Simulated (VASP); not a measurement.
# Which magnetic order does Mn2P take?, part 3 of 3

Wanted: the lowest of several collinear orders of Mn2P. The start is a cell from a database of measured crystal structures.

VASP 6.6.1, plane waves and PAW; the level of theory is named at each step.

Still holding for the runs below: The k-mesh is coarse for a metal.

So far. Step 5 (Magnetic order, start order AFM 3, signs ++-+--): The largest moment at the end is 2.65 μB, and the moments of the cell sum to -3.07 μB.

## Step 6: Magnetic order, start order ferri 4, signs ++-++-

Level of this step: LDA, spin-polarised, from moments of both signs; plane waves and PAW (Mn, P) (VASP).

Input file INCAR:

```
SYSTEM = Mn2P
PREC = Normal
ENCUT = 350
EDIFF = 1E-06
NELM = 150
ISMEAR = 0
SIGMA = 0.05
LREAL = .FALSE.
ALGO = Normal
GGA = CA
NBANDS = 42
ISPIN = 2
MAGMOM = 4 4 -4 4 4 -4 0 0 0
LMAXMIX = 4
LORBIT = 11
LWAVE = .FALSE.
LCHARG = .FALSE.
KPAR = 2
AMIX = 0.2
BMIX = 1E-04
AMIX_MAG = 0.8
BMIX_MAG = 1E-04
```

Input file POSCAR:

```
Mn2P
1.0
    6.0740000000      0.0000000000      0.0000000000
   -3.0370000000      5.2602383026      0.0000000000
    0.0000000000      0.0000000000      3.4540000000
Mn P
6 3
Direct
    0.0000000000      0.2546000000      0.0000000000
    0.7454000000      0.7454000000      0.0000000000
    0.2546000000      0.0000000000      0.0000000000
    0.0000000000      0.5943000000      0.5000000000
    0.4057000000      0.4057000000      0.5000000000
    0.5943000000      0.0000000000      0.5000000000
    0.6666666667      0.3333333333      0.0000000000
    0.3333333333      0.6666666667      0.0000000000
    0.0000000000      0.0000000000      0.5000000000
```

Input file KPOINTS:

```
Automatic mesh
0
Gamma
3 3 5
0 0 0
```

Potentials, in the order of the species: Mn and P (LDA family, release 64).

On the command line:

```
> mpirun -np 2 vasp_std
```

Log:

```text
[... set-up lines as in an earlier step ...]
 entering main loop
       N       E                     dE             d eps       ncg     rms          rms(c)
DAV:   1     0.456997962082E+03    0.45700E+03   -0.16266E+04  2016   0.118E+03
DAV:   2    -0.329642165252E+02   -0.48996E+03   -0.46900E+03  2016   0.384E+02
DAV:   3    -0.857097288023E+02   -0.52746E+02   -0.47384E+02  3048   0.157E+02
DAV:   4    -0.899653193371E+02   -0.42556E+01   -0.40152E+01  3228   0.511E+01
[...]
DAV:  20    -0.823977887548E+02   -0.51219E-05   -0.17068E-05  2944   0.495E-02    0.163E-02
DAV:  21    -0.823977899071E+02   -0.11523E-05   -0.58172E-06  1574   0.246E-02    0.111E-02
DAV:  22    -0.823977904569E+02   -0.54978E-06   -0.34693E-06  1510   0.219E-02
   1 F= -.82397790E+02 E0= -.82394002E+02  d E =-.757645E-02  mag=     3.0670
```

Elapsed: 34 s, on 2 MPI ranks of AMD EPYC 7R43, shared host; peak memory 0.26 GiB; 67 s of CPU time.

From OUTCAR (step 6):

```text
  Total      -17.0750462    -17.1340252    -14.8355801      0.0000000      0.0000000      0.0000000
  in kB     -247.8962347   -248.7524938   -215.3835726      0.0000000      0.0000000      0.0000000
  external PRESSURE =    -237.3441004 kB  Pullay stress =       0.0000000 kB

 POSITION                                       TOTAL-FORCE (eV/Angst)
 -----------------------------------------------------------------------------------
     -0.77322      1.33926      0.00000        -0.098336      0.103350      0.000000
      2.26378      3.92098      0.00000        -0.098336     -0.103350      0.000000
      1.54644      0.00000      0.00000         0.123383      0.000000      0.000000
     -1.80489      3.12616      1.72700        -0.120342     -0.076817      0.000000
      1.23211      2.13408      1.72700        -0.120342      0.076817      0.000000
      3.60978      0.00000      1.72700         0.031900      0.000000      0.000000
      3.03700      1.75341      0.00000         0.038909      0.114507      0.000000
     -0.00000      3.50683      0.00000         0.038909     -0.114507      0.000000
      0.00000      0.00000      1.72700         0.204255      0.000000      0.000000
 -----------------------------------------------------------------------------------
    total drift:                                0.000213      0.000159     -0.000036

  FREE ENERGIE OF THE ION-ELECTRON SYSTEM (eV)
  ---------------------------------------------------
  free  energy   TOTEN  =       -82.3977904569 eV

  energy  without entropy=      -82.3902140054  energy(sigma->0) =      -82.39400223

 magnetization (x)
# of ion       s       p       d       tot
------------------------------------------
    1        0.002   0.003   0.739   0.744
    2        0.002   0.003   0.739   0.744
    3       -0.009  -0.016  -0.875  -0.900
    4        0.016   0.018   2.519   2.553
    5        0.016   0.018   2.519   2.553
    6       -0.015  -0.023  -2.615  -2.653
    7       -0.001  -0.021   0.000  -0.022
    8       -0.001  -0.021   0.000  -0.022
    9       -0.001  -0.011   0.000  -0.012
--------------------------------------------------
tot          0.009  -0.050   3.028   2.987

[... 2 parts as in an earlier step ...]

[... 1 further part left out ...]
[key lines of the parts left out:]
E-fermi :   7.8858
```

Spin moment in the PAW sphere by atom:

```tsv
atom	spin moment in the PAW sphere (μB)
Mn1	0.74
Mn2	0.74
Mn3	-0.90
Mn4	2.55
Mn5	2.55
Mn6	-2.65
P7	-0.02
P8	-0.02
P9	-0.01
```

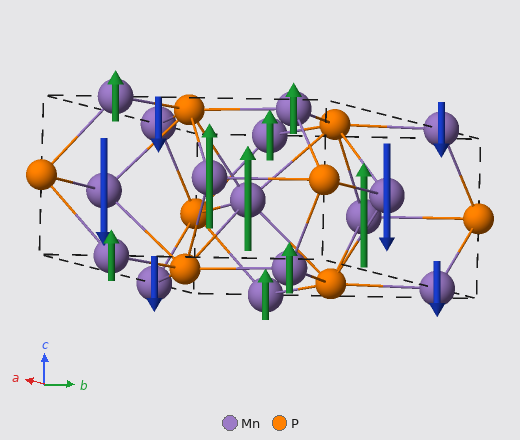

Spin moment in the PAW sphere as arrows, the longest 2.65 μB. Up and down stand for the sign. Arrows give size and sign along the axis of quantisation, drawn up and down the page. Each arrow also spans its atom, so small moments look longer than they are. The two directions have two colours. Some periodic images of atoms are drawn too.

The largest moment at the end is 2.65 μB, and the moments of the cell sum to 3.07 μB.

## Step 7: Comparing the runs

Times are for 2 MPI ranks of AMD EPYC 7R43, shared host. The series side by side:

```tsv
no.	start order	energy at zero smearing less the lowest (eV)	moment of the cell, from the last line of the log (μB)	time	memory (GiB)
1	fm	0.07335	8.61	29 s	0.24
2	afm 1	0	-3.07	61 s	0.26
3	afm 2	0.07336	-8.61	40 s	0.25
4	afm 3	5.70e-6	-3.07	88 s	0.28
5	ferri 4	8.54e-6	3.07	34 s	0.26
```

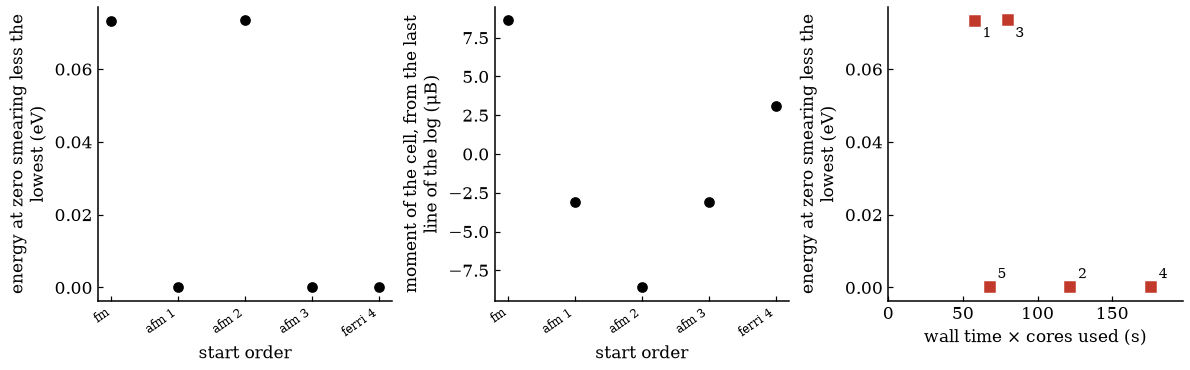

The series as plots; the last panel sets the first result against cost, with the runs numbered as in the table.

## Step 8: No spin polarisation

This step: LDA, no spin polarisation; plane waves and PAW (Mn, P) (VASP 6.6.1).

A run without spin shows what magnetism as such gains.

Changes to INCAR since step 6:

```diff
@@ -10,6 +10,3 @@
 GGA = CA
-NBANDS = 42
-ISPIN = 2
-MAGMOM = 4 4 -4 4 4 -4 0 0 0
-LMAXMIX = 4
+NBANDS = 37
 LORBIT = 11
```

POSCAR is that of step 6.

KPOINTS is that of step 6.

On the command line:

```
> mpirun -np 2 vasp_std
```

Log:

```text
[... set-up lines as in an earlier step ...]
 entering main loop
       N       E                     dE             d eps       ncg     rms          rms(c)
DAV:   1     0.456113837698E+03    0.45611E+03   -0.16693E+04   666   0.134E+03
DAV:   2    -0.307541563527E+02   -0.48687E+03   -0.47433E+03   666   0.436E+02
DAV:   3    -0.868934899314E+02   -0.56139E+02   -0.52100E+02  1062   0.178E+02
DAV:   4    -0.928005876758E+02   -0.59071E+01   -0.55123E+01  1124   0.648E+01
DAV:   5    -0.931804416311E+02   -0.37985E+00   -0.36605E+00  1108   0.141E+01    0.343E+01
DAV:   6    -0.988835050239E+02   -0.57031E+01   -0.16039E+02  1242   0.124E+02    0.563E+01
DAV:   7    -0.843617213763E+02    0.14522E+02   -0.11057E+02  1281   0.124E+02    0.253E+01
DAV:   8    -0.817504145674E+02    0.26113E+01   -0.22105E+01  1332   0.509E+01    0.100E+01
DAV:   9    -0.813195954749E+02    0.43082E+00   -0.28892E+00  1063   0.184E+01    0.515E+00
DAV:  10    -0.812418422923E+02    0.77753E-01   -0.12039E+00  1164   0.103E+01    0.328E+00
DAV:  11    -0.811954112778E+02    0.46431E-01   -0.43335E-01  1228   0.624E+00    0.189E+00
DAV:  12    -0.811765548747E+02    0.18856E-01   -0.11052E-01  1076   0.303E+00    0.601E-01
DAV:  13    -0.811737324959E+02    0.28224E-02   -0.15997E-02  1244   0.134E+00    0.689E-01
DAV:  14    -0.811719499867E+02    0.17825E-02   -0.68604E-03  1204   0.920E-01    0.211E-01
DAV:  15    -0.811716640986E+02    0.28589E-03   -0.93687E-04  1076   0.302E-01    0.166E-01
DAV:  16    -0.811716021424E+02    0.61956E-04   -0.27120E-04  1092   0.157E-01    0.128E-01
DAV:  17    -0.811715395947E+02    0.62548E-04   -0.21996E-04  1215   0.126E-01    0.201E-02
DAV:  18    -0.811715363680E+02    0.32267E-05   -0.23693E-05   940   0.498E-02    0.194E-02
DAV:  19    -0.811715355997E+02    0.76828E-06   -0.13801E-05   895   0.387E-02    0.956E-03
DAV:  20    -0.811715350719E+02    0.52783E-06   -0.10421E-06   468   0.109E-02
   1 F= -.81171535E+02 E0= -.81152190E+02  d E =-.386892E-01
```

Run time: 12 s. Hardware: 2 MPI ranks; peak memory 0.2 GiB.

From OUTCAR (step 8):

```text
   k-points           NKPTS =      9   k-points in BZ     NKDIM =      9   number of bands    NBANDS=     37

   NELECT =      57.0000    total number of electrons

 E-fermi :   7.6433

 k-point     1 :       0.0000    0.0000    0.0000
  band No.  band energies     occupation
    ...
     24       7.0724      2.00000
     25       7.1882      2.00000
     26       7.1882      2.00000
     27       7.3240      2.00000
     28       7.3992      2.00000
     29       8.0313      0.00000
     30       8.0313      0.00000
     31       8.0964      0.00000
     32       8.1787      0.00000
     33       8.2987      0.00000
    ...

  Total      -26.4795853    -26.4795853    -15.5593669      0.0000000     -0.0000000      0.0000000
  in kB     -384.4317259   -384.4317259   -225.8915396      0.0000000     -0.0000000      0.0000000
  external PRESSURE =    -331.5849971 kB  Pullay stress =       0.0000000 kB

 POSITION                                       TOTAL-FORCE (eV/Angst)
 -----------------------------------------------------------------------------------
     -0.77322      1.33926      0.00000        -0.184331      0.319270     -0.000000
      2.26378      3.92098      0.00000        -0.184331     -0.319270      0.000000
      1.54644      0.00000      0.00000         0.368661      0.000000      0.000000
     -1.80489      3.12616      1.72700        -0.145204      0.251500      0.000000
      1.23211      2.13408      1.72700        -0.145204     -0.251500     -0.000000
      3.60978      0.00000      1.72700         0.290407      0.000000      0.000000
      3.03700      1.75341      0.00000        -0.000000      0.000000      0.000000
     -0.00000      3.50683      0.00000        -0.000000      0.000000      0.000000
      0.00000      0.00000      1.72700        -0.000000      0.000000      0.000000
 -----------------------------------------------------------------------------------
    total drift:                                0.000102      0.000177     -0.000037

  FREE ENERGIE OF THE ION-ELECTRON SYSTEM (eV)
  ---------------------------------------------------
  free  energy   TOTEN  =       -81.1715350719 eV

  energy  without entropy=      -81.1328458756  energy(sigma->0) =      -81.15219047

[... 7 parts as in an earlier step ...]

[... 9 further parts left out ...]
```

This run has no spin polarisation, although Mn can carry a moment. Its electron count is odd, so without a moment it is a metal by construction.

This step gave:

```yaml
electronic_cycles: 20
free_energy_toten: -81.1715 eV
energy_at_zero_smearing: -81.1522 eV
fermi_energy: 7.643 eV
```

Force by atom:

```tsv
atom	x (eV/Å)	y (eV/Å)	z (eV/Å)	size
Mn1	-0.184	0.319	0.000	0.369
Mn2	-0.184	-0.319	0.000	0.369
Mn3	0.369	0.000	0.000	0.369
Mn4	-0.145	0.252	0.000	0.290
Mn5	-0.145	-0.252	0.000	0.290
Mn6	0.290	0.000	0.000	0.290
P7	0.000	0.000	0.000	0.000
P8	0.000	0.000	0.000	0.000
P9	0.000	0.000	0.000	0.000
```

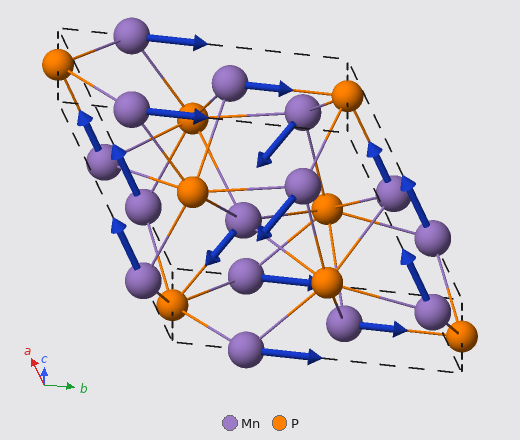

Force as arrows, the longest 0.369 eV/Å. Some periodic images of atoms are drawn too.

Energy at zero smearing: -81.15219 eV.

## Step 9: Summary

This step: collinear magnetic orders, LDA; plane waves and PAW (VASP 6.6.1).

No new run; the numbers come from the runs before.

Numbers from this step:

```
mean moment in the lowest run : 1.693 μB
```

Orders, by row:

```tsv
order	signs	energy above the lowest (meV/magnetic atom)	total moment (μB)	mean moment on carriers (μB)	gap on the mesh (eV)	signs at the end, of the atoms given a moment
fm	++++++	12.22	8.607	1.411	0	++++++
afm 1	++---+	0	-3.067	1.693	0	--+--+
afm 2	+++---	12.23	-8.607	1.411	0	------
afm 3	++-+--	0	-3.068	1.692	0	+--+--
ferri 4	++-++-	0	3.067	1.691	0	++-++-
nm		207	0	0	0	-
```

## Step 10: Results

| Quantity | Value |
| --- | --- |
| mean moment in the lowest run | 1.69 μB |

What this shows: The lowest run started as afm 1 and holds 1.69 μB on average over the atoms that were given a moment; the next state, from fm, lies 12.2 meV a magnetic atom higher. The starts afm 1, afm 3 and ferri 4 ended within 0.5 meV of each other, with moments of like size, so they probably reached one state. It ends with the signs --+--+ and a net moment of 3.07 μB a cell: opposed moments that don't cancel. The starts afm 1, afm 2 and afm 3 ended with other signs than typed, or lost moments. The cell was not relaxed for each state; their pressures run from -24.4 to -23.7 GPa, which can move the order. On this k mesh the moments and energy differences of a metal are not converged, and no denser mesh was tried, so the order found is tentative. Only these collinear orders were tried, and their comparison leaves spin-orbit coupling out.

[Lines on the potential files, build, host, timing and source positions are cut from VASP's logs without a mark.]

[Logs are printed without paths, hosts, clocks, repeated set-up lines and the standing remarks that a program may print on its own settings, such as how far it seeks lower states.]

[Hosts, paths, dates, database ids (printed as entryN), source tags and the programs' standing remarks are cut or masked in the printed files.]

[Runs that stopped without an error message from VASP are left out.]

[In band tables of VASP the shares of atoms and orbitals are scaled to a sum of 1 inside the atoms' spheres.]
